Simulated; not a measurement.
**GaBHCl (triplet): PBE0, B3LYP over a scan of the distance Ga2–Cl3, cc-pVDZ**

How well do these functionals follow the top wave-function level for GaBHCl (triplet) over a scan of the distance Ga2–Cl3?

Computed with an electronic-structure code, Gaussian basis. Level: cc-pVDZ, all electrons in the functionals.

To be run: PBE0, B3LYP, at 1.682 Å; 1.919 Å; 2.110 Å; 2.287 Å; 2.620 Å; 2.947 Å; 3.369 Å; 3.822 Å; 4.637 Å; 5.582 Å; 7.230 Å.

40 further runs of the same task are left out: 1 for a known fault of the program, 34 that didn't finish, 5 set aside as unsound or not needed.

## (1) The geometry

The geometry derives from a PBE0/def2-TZVP stationary point (not a proven minimum). One bond is set to the value named and the two fragments are kept rigid. No spin-orbit coupling is included. The filled d shell of Ga may be among the frozen orbitals whatever the setting's name suggests; the logs give the count.

4 atoms, charge 0, spin multiplicity 3.

Atoms are counted from 1 here; the program's logs count them from 0.

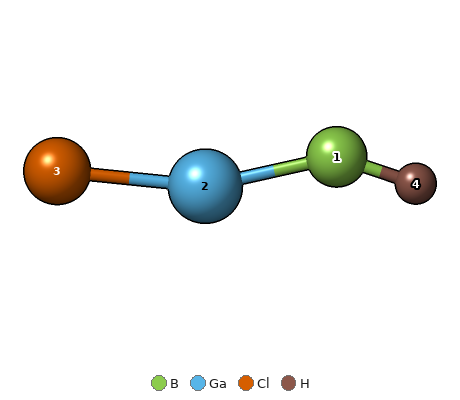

The structure; boron green, gallium blue, chlorine orange, hydrogen brown; atoms are numbered from 1 in the order of the file.

No dispersion term is added. B3LYP takes the VWN-RPA correlation.

The geometry shown and the zero of energy belong to the point 2.110 Å. The yardstick, UCCSDT(Q), and other wave-function levels (R restricted, U unrestricted, valence and pair active spaces) come from earlier runs.

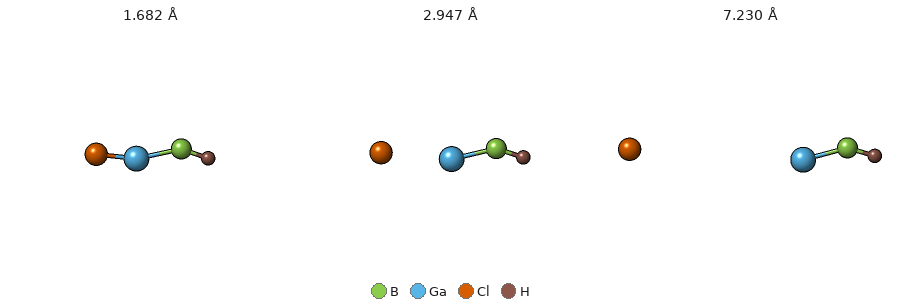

Three points of the scan; sticks are drawn by distance.

## (2) PBE0, 1.682 Å

in.yaml reads:

```yaml
crystal:
  periodic: [false, false, false]
  atoms:
    - {symbol: B, position_ang: [0.000000, -0.354325, 2.167341]}
    - {symbol: Ga, position_ang: [0.000000, 0.086630, 0.310401]}
    - {symbol: Cl, position_ang: [0.000000, -0.062669, -1.364960]}
    - {symbol: H, position_ang: [0.000000, 0.012216, 3.292528]}
basis:
  gaussian: {orbitals: cc-pVDZ}
magnetization: {spin_polarized: true, initial_magnetization: 2}
hamiltonian: {xc: {name: PBE0}}
output: {orbitals: {seedname: orbitals}}
```

Started as:

```
> dft run in.yaml --threads 1 --pin off --events-out ev --progress --plain --max-ram 2393MiB
```

Standard output, shortened:

```text
Functional definition: PBE0
  name "PBE0"
  cite "Adamo & Barone, J. Chem. Phys. 110, 6158 (1999) doi:10.1063/1.478522"
  cite "Perdew, Burke & Ernzerhof, Phys. Rev. Lett. 77, 3865 (1996) doi:10.1103/PhysRevLett.77.3865"
  parent pbe
[...]
699 factors; integrals over basis functions are off by at most 1.3e-3 eV
[...]
mean field -65575.44963319 eV, -2409.8533253836 hartree, gradient 4.3e-5 eV, S^2 2.006901; 0 other end points of the search recorded, 0 dependent functions left out
reference -65575.44966028 eV, -2409.8533263791 hartree; 28, 26 occupied and 36, 38 virtual orbitals, 699 factors
Total energy: -65575.44966028 eV, -2409.8533263791 hartree
```

Run time: 3.1 s. Hardware: 1 thread of AMD EPYC 7R43, shared host.

From the report: ⟨S²⟩ of the determinant 2.007 (pure triplet: 2.00).

Orbitals, density, ELF and potential are computed afterwards from the orbital file.

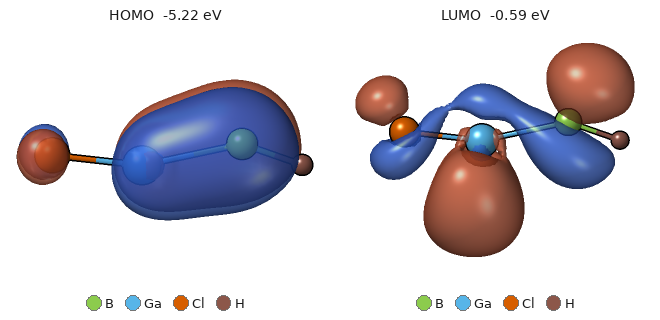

Frontier orbitals at PBE0/cc-pVDZ (alpha spin); each surface holds 70 % of the orbital's density, blue and red mark the sign.

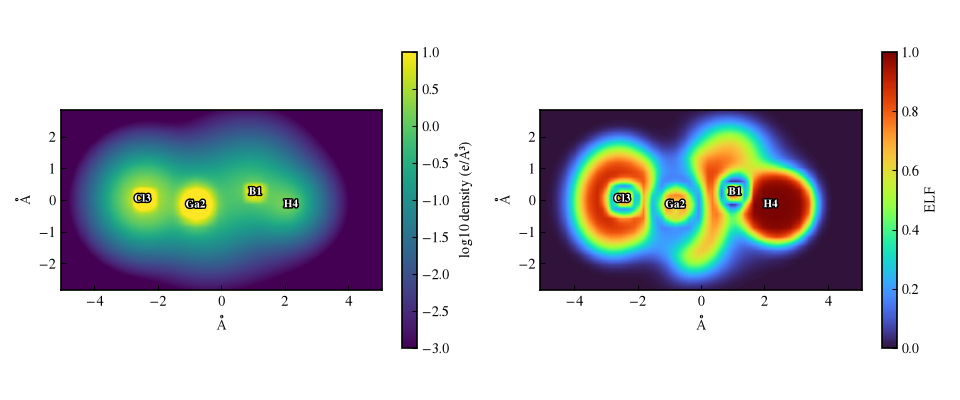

Density (left) and ELF (right) in a plane through or near 4 of the atoms.

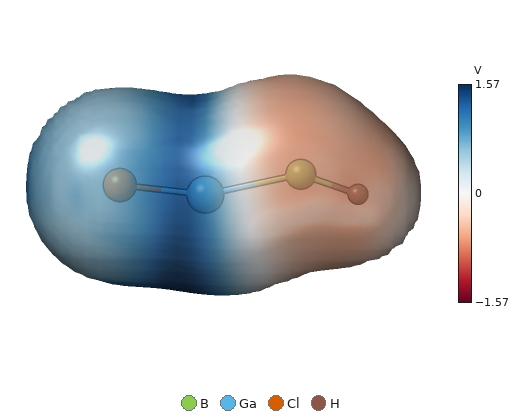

Electrostatic potential on the surface of density 0.002 e/bohr³; red is low, blue high. It runs from -0.64 to 1.57 V.

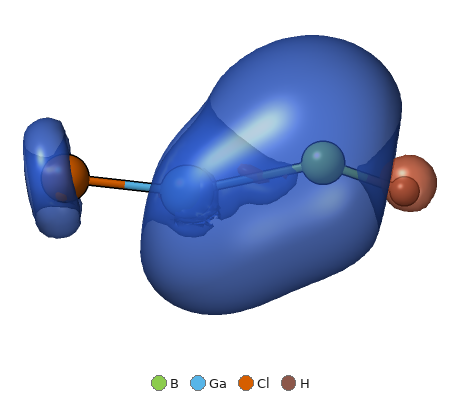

Spin density at ±0.02 e/Å³ (alpha excess blue, beta excess red).

## (3) PBE0, 1.919 Å

in.yaml reads:

```yaml
crystal:
  periodic: [false, false, false]
  atoms:
    - {symbol: B, position_ang: [0.000000, -0.347950, 2.238876]}
    - {symbol: Ga, position_ang: [0.000000, 0.093005, 0.381936]}
    - {symbol: Cl, position_ang: [0.000000, -0.077331, -1.529489]}
    - {symbol: H, position_ang: [0.000000, 0.018591, 3.364063]}
basis:
  gaussian: {orbitals: cc-pVDZ}
magnetization: {spin_polarized: true, initial_magnetization: 2}
hamiltonian: {xc: {name: PBE0}}
output: {forces: true, orbitals: {seedname: orbitals}}
```

Launched as before.

Standard output:

```text
Functional definition: PBE0
  name "PBE0"
  cite "Adamo & Barone, J. Chem. Phys. 110, 6158 (1999) doi:10.1063/1.478522"
  cite "Perdew, Burke & Ernzerhof, Phys. Rev. Lett. 77, 3865 (1996) doi:10.1103/PhysRevLett.77.3865"
  parent pbe
  parameter a = 0.25
  parameter kappa = 0.804
  parameter beta = 0.06672455060314922
  exchange = (1 - a)*pbe_x(kappa = kappa, mu = beta*pi^2/3) + a*exact_x
  correlation = pbe_c(beta = beta)
700 factors; integrals over basis functions are off by at most 6.0e-4 eV
mean field evaluation 1: about -65576.0884 eV, gradient 1.7e1 eV
mean field evaluation 2: about -65574.1041 eV, gradient 2.1e1 eV
mean field evaluation 4: about -65578.2838 eV, gradient 9.8e-1 eV
mean field evaluation 8: about -65578.3432 eV, gradient 2.7e-2 eV
mean field evaluation 16: about -65578.3432 eV, gradient 3.6e-5 eV
mean field -65578.34321860 eV, -2409.9596626862 hartree, gradient 3.6e-5 eV, S^2 2.007228; 0 other end points of the search recorded, 0 dependent functions left out
the calculation of the forces begins
reference -65578.34324520 eV, -2409.9596636636 hartree; 28, 26 occupied and 36, 38 virtual orbitals, 700 factors
Total energy: -65578.34324520 eV, -2409.9596636636 hartree
Atom 0 at     0.000000    -0.347950     2.238876 Å, force    -0.000000     0.025689    -0.335505 eV/Å
Atom 1 at     0.000000     0.093005     0.381936 Å, force    -0.000000     0.380200     5.561631 eV/Å
Atom 2 at     0.000000    -0.077331    -1.529489 Å, force     0.000000    -0.456124    -5.551563 eV/Å
Atom 3 at     0.000000     0.018591     3.364063 Å, force     0.000000     0.050236     0.325437 eV/Å
Dipole moment:    -0.000000     0.109400    -0.272597 e Å
```

Run time: 3.8 s. Hardware: 1 thread of AMD EPYC 7R43, shared host.

From the report: ⟨S²⟩ of the determinant 2.007 (pure triplet: 2.00).

## (4) PBE0, 2.110 Å

in.yaml reads:

```yaml
crystal:
  periodic: [false, false, false]
  atoms:
    - {symbol: B, position_ang: [0.000000, -0.342826, 2.296381]}
    - {symbol: Ga, position_ang: [0.000000, 0.098129, 0.439441]}
    - {symbol: Cl, position_ang: [0.000000, -0.089117, -1.661752]}
    - {symbol: H, position_ang: [0.000000, 0.023715, 3.421568]}
basis:
  gaussian: {orbitals: cc-pVDZ}
magnetization: {spin_polarized: true, initial_magnetization: 2}
hamiltonian: {xc: {name: PBE0}}
output: {orbitals: {seedname: orbitals}}
```

The command is unchanged.

Standard output, shortened:

```text
Functional definition: PBE0
  name "PBE0"
  cite "Adamo & Barone, J. Chem. Phys. 110, 6158 (1999) doi:10.1063/1.478522"
  cite "Perdew, Burke & Ernzerhof, Phys. Rev. Lett. 77, 3865 (1996) doi:10.1103/PhysRevLett.77.3865"
  parent pbe
[...]
697 factors; integrals over basis functions are off by at most 6.3e-4 eV
[...]
mean field -65578.84307989 eV, -2409.9780322495 hartree, gradient 4.6e-5 eV, S^2 2.007522; 0 other end points of the search recorded, 0 dependent functions left out
reference -65578.84310624 eV, -2409.9780332179 hartree; 28, 26 occupied and 36, 38 virtual orbitals, 697 factors
Total energy: -65578.84310624 eV, -2409.9780332179 hartree
```

Run time: 3.7 s. Hardware: 1 thread of AMD EPYC 7R43, shared host.

From the report: ⟨S²⟩ of the determinant 2.008 (pure triplet: 2.00).

## (5) PBE0, 2.287 Å

in.yaml reads:

```yaml
crystal:
  periodic: [false, false, false]
  atoms:
    - {symbol: B, position_ang: [0.000000, -0.338052, 2.349951]}
    - {symbol: Ga, position_ang: [0.000000, 0.102903, 0.493011]}
    - {symbol: Cl, position_ang: [0.000000, -0.100097, -1.784962]}
    - {symbol: H, position_ang: [0.000000, 0.028489, 3.475138]}
basis:
  gaussian: {orbitals: cc-pVDZ}
magnetization: {spin_polarized: true, initial_magnetization: 2}
hamiltonian: {xc: {name: PBE0}}
output: {orbitals: {seedname: orbitals}}
```

Launched as before.

Standard output, shortened:

```text
Functional definition: PBE0
  name "PBE0"
  cite "Adamo & Barone, J. Chem. Phys. 110, 6158 (1999) doi:10.1063/1.478522"
  cite "Perdew, Burke & Ernzerhof, Phys. Rev. Lett. 77, 3865 (1996) doi:10.1103/PhysRevLett.77.3865"
  parent pbe
[...]
695 factors; integrals over basis functions are off by at most 6.6e-4 eV
[...]
mean field -65578.68980013 eV, -2409.9723993224 hartree, gradient 5.8e-5 eV, S^2 2.007798; 0 other end points of the search recorded, 0 dependent functions left out
reference -65578.68982605 eV, -2409.9724002748 hartree; 28, 26 occupied and 36, 38 virtual orbitals, 695 factors
Total energy: -65578.68982605 eV, -2409.9724002748 hartree
```

Wall time 3.3 s (1 thread of AMD EPYC 7R43, shared host).

From the report: ⟨S²⟩ of the determinant 2.008 (pure triplet: 2.00).

From 2.110 Å: +3.5 kcal/mol.

Orbitals, density, ELF and potential are computed afterwards from the orbital file.

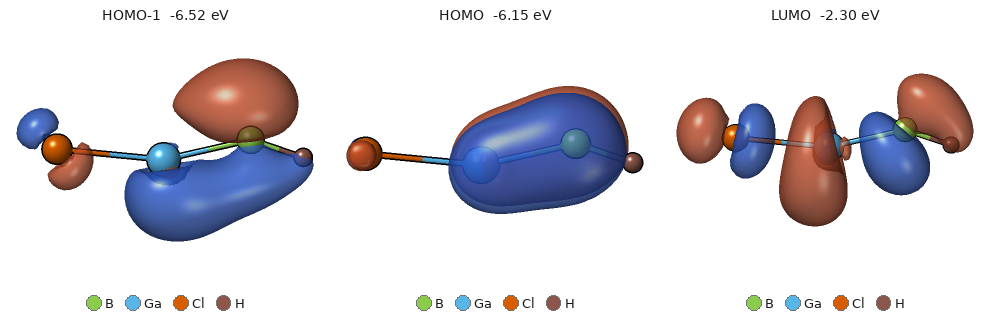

PBE0/cc-pVDZ orbitals (alpha spin) near the gap, drawn at the value that encloses 70 % of each; the two colours are the two signs.

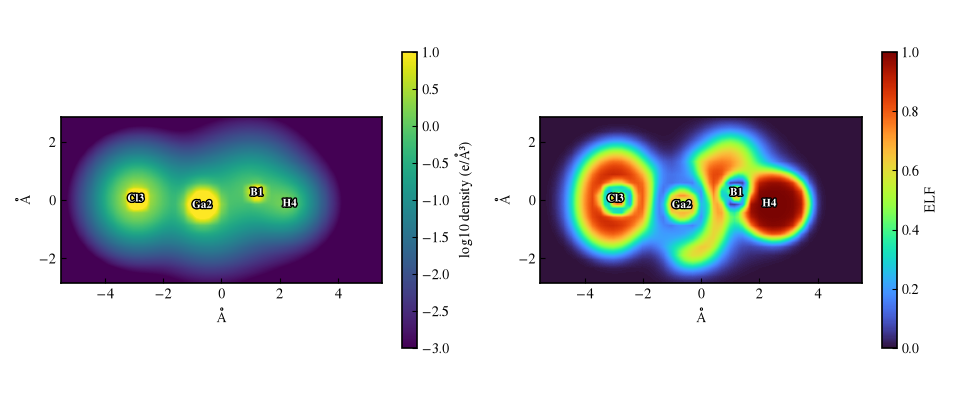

Density (left) and ELF (right) in a plane through or near 4 of the atoms.

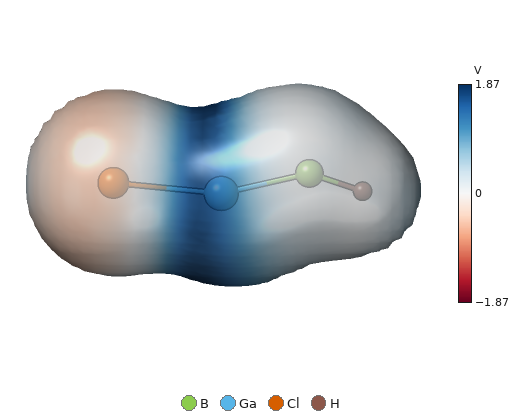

Electrostatic potential on the surface of density 0.002 e/bohr³; red is low, blue high. It runs from -0.47 V near Cl3 to 1.87 V near Ga2.

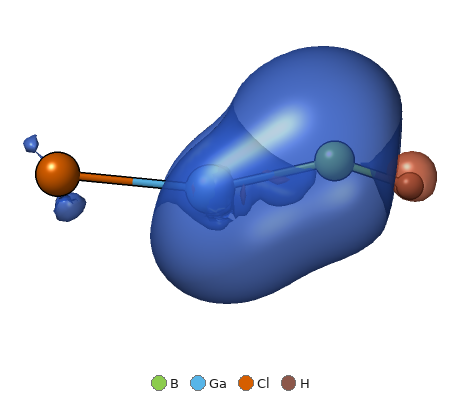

Spin density at ±0.02 e/Å³ (alpha excess blue, beta excess red).

## (6) PBE0, 2.620 Å

in.yaml reads:

```yaml
crystal:
  periodic: [false, false, false]
  atoms:
    - {symbol: B, position_ang: [0.000000, -0.253973, 1.299588]}
    - {symbol: Ga, position_ang: [0.000000, 0.186982, -0.557352]}
    - {symbol: Cl, position_ang: [0.000000, -0.045576, -3.167011]}
    - {symbol: H, position_ang: [0.000000, 0.112568, 2.424775]}
basis:
  gaussian: {orbitals: cc-pVDZ}
magnetization: {spin_polarized: true, initial_magnetization: 2}
hamiltonian: {xc: {name: PBE0}}
output: {orbitals: {seedname: orbitals}}
```

Launched as before.

Standard output, shortened:

```text
Functional definition: PBE0
  name "PBE0"
  cite "Adamo & Barone, J. Chem. Phys. 110, 6158 (1999) doi:10.1063/1.478522"
  cite "Perdew, Burke & Ernzerhof, Phys. Rev. Lett. 77, 3865 (1996) doi:10.1103/PhysRevLett.77.3865"
  parent pbe
[...]
695 factors; integrals over basis functions are off by at most 6.9e-4 eV
[...]
mean field -65577.84298166 eV, -2409.9412793174 hartree, gradient 6.6e-5 eV, S^2 2.008214; 2 other end points of the search recorded, 0 dependent functions left out
reference -65577.84300720 eV, -2409.9412802563 hartree; 28, 26 occupied and 36, 38 virtual orbitals, 695 factors
Total energy: -65577.84300720 eV, -2409.9412802563 hartree
```

Wall time 3.8 s (1 thread of AMD EPYC 7R43, shared host).

From the report: ⟨S²⟩ of the determinant 2.008 (pure triplet: 2.00).

From 2.110 Å: +23.1 kcal/mol.

## (7) PBE0, 2.947 Å

in.yaml reads:

```yaml
crystal:
  periodic: [false, false, false]
  atoms:
    - {symbol: B, position_ang: [0.000000, -0.246717, 1.381015]}
    - {symbol: Ga, position_ang: [0.000000, 0.194238, -0.475925]}
    - {symbol: Cl, position_ang: [0.000000, -0.067345, -3.411293]}
    - {symbol: H, position_ang: [0.000000, 0.119824, 2.506202]}
basis:
  gaussian: {orbitals: cc-pVDZ}
magnetization: {spin_polarized: true, initial_magnetization: 2}
hamiltonian: {xc: {name: PBE0}}
output: {forces: true, orbitals: {seedname: orbitals}}
```

Launched as before.

Standard output:

```text
Functional definition: PBE0
  name "PBE0"
  cite "Adamo & Barone, J. Chem. Phys. 110, 6158 (1999) doi:10.1063/1.478522"
  cite "Perdew, Burke & Ernzerhof, Phys. Rev. Lett. 77, 3865 (1996) doi:10.1103/PhysRevLett.77.3865"
  parent pbe
  parameter a = 0.25
  parameter kappa = 0.804
  parameter beta = 0.06672455060314922
  exchange = (1 - a)*pbe_x(kappa = kappa, mu = beta*pi^2/3) + a*exact_x
  correlation = pbe_c(beta = beta)
695 factors; integrals over basis functions are off by at most 7.0e-4 eV
mean field evaluation 1: about -65574.2158 eV, gradient 1.8e1 eV
mean field evaluation 2: about -65557.9374 eV, gradient 5.1e1 eV
mean field evaluation 4: about -65576.6457 eV, gradient 5.4e0 eV
mean field evaluation 8: about -65576.9263 eV, gradient 1.9e-1 eV
mean field evaluation 16: about -65576.9269 eV, gradient 3.6e-3 eV
mean field evaluation 32: about -65575.5883 eV, gradient 6.2e0 eV
mean field -65576.92694810 eV, -2409.9076157050 hartree, gradient 4.6e-5 eV, S^2 2.008543; 3 other end points of the search recorded, 0 dependent functions left out
the calculation of the forces begins
reference -65576.92697411 eV, -2409.9076166611 hartree; 28, 26 occupied and 36, 38 virtual orbitals, 695 factors
Total energy: -65576.92697411 eV, -2409.9076166611 hartree
Atom 0 at     0.000000    -0.246717     1.381015 Å, force     0.000000    -0.638831     0.557835 eV/Å
Atom 1 at     0.000000     0.194238    -0.475925 Å, force    -0.000000     0.242464    -3.462453 eV/Å
Atom 2 at     0.000000    -0.067345    -3.411293 Å, force     0.000000     0.159947     2.610561 eV/Å
Atom 3 at     0.000000     0.119824     2.506202 Å, force     0.000000     0.236420     0.294056 eV/Å
Dipole moment:     0.000000     0.084894     0.963807 e Å
```

It took 7 s on 1 thread of AMD EPYC 7R43, shared host.

From the report: ⟨S²⟩ of the determinant 2.009 (pure triplet: 2.00).

From 2.110 Å: +44.2 kcal/mol.

## (8) PBE0, 3.369 Å

in.yaml reads:

```yaml
crystal:
  periodic: [false, false, false]
  atoms:
    - {symbol: B, position_ang: [0.000000, -0.237353, 1.486099]}
    - {symbol: Ga, position_ang: [0.000000, 0.203602, -0.370841]}
    - {symbol: Cl, position_ang: [0.000000, -0.095438, -3.726543]}
    - {symbol: H, position_ang: [0.000000, 0.129188, 2.611286]}
basis:
  gaussian: {orbitals: cc-pVDZ}
magnetization: {spin_polarized: true, initial_magnetization: 2}
hamiltonian: {xc: {name: PBE0}}
output: {orbitals: {seedname: orbitals}}
```

The command is unchanged.

Standard output, shortened:

```text
Functional definition: PBE0
  name "PBE0"
  cite "Adamo & Barone, J. Chem. Phys. 110, 6158 (1999) doi:10.1063/1.478522"
  cite "Perdew, Burke & Ernzerhof, Phys. Rev. Lett. 77, 3865 (1996) doi:10.1103/PhysRevLett.77.3865"
  parent pbe
[...]
695 factors; integrals over basis functions are off by at most 7.0e-4 eV
[...]
mean field -65576.00814866 eV, -2409.8738504486 hartree, gradient 1.8e-5 eV, S^2 2.106535; 5 other end points of the search recorded, 0 dependent functions left out
reference -65576.00817530 eV, -2409.8738514276 hartree; 28, 26 occupied and 36, 38 virtual orbitals, 695 factors
Total energy: -65576.00817530 eV, -2409.8738514276 hartree
```

It took 8 s on 1 thread of AMD EPYC 7R43, shared host.

From the report: ⟨S²⟩ of the determinant 2.107 (pure triplet: 2.00).

From 2.110 Å: +65.4 kcal/mol.

Orbitals, density, ELF and potential are computed afterwards from the orbital file.

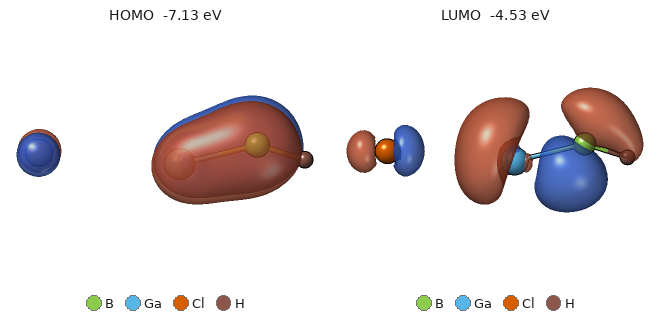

PBE0/cc-pVDZ orbitals (alpha spin) near the gap, drawn at the value that encloses 70 % of each; the two colours are the two signs.

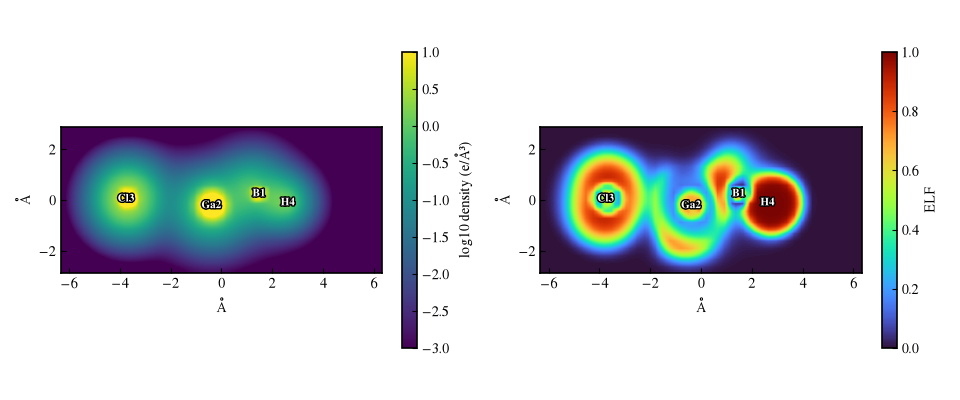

Density (left) and ELF (right) in a plane through or near 4 of the atoms.

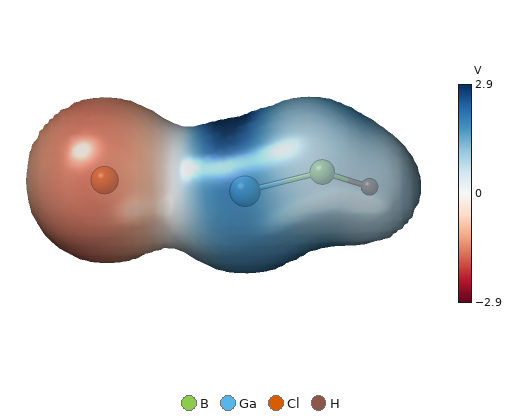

The potential that a unit positive charge feels on the 0.002 e/bohr³ surface, from -1.59 V near Cl3 to 2.90 V near Ga2.

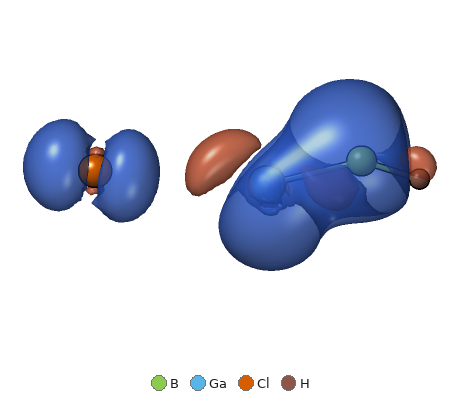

Spin density at ±0.02 e/Å³ (alpha excess blue, beta excess red).

(Part 1 of 3 ends here.)
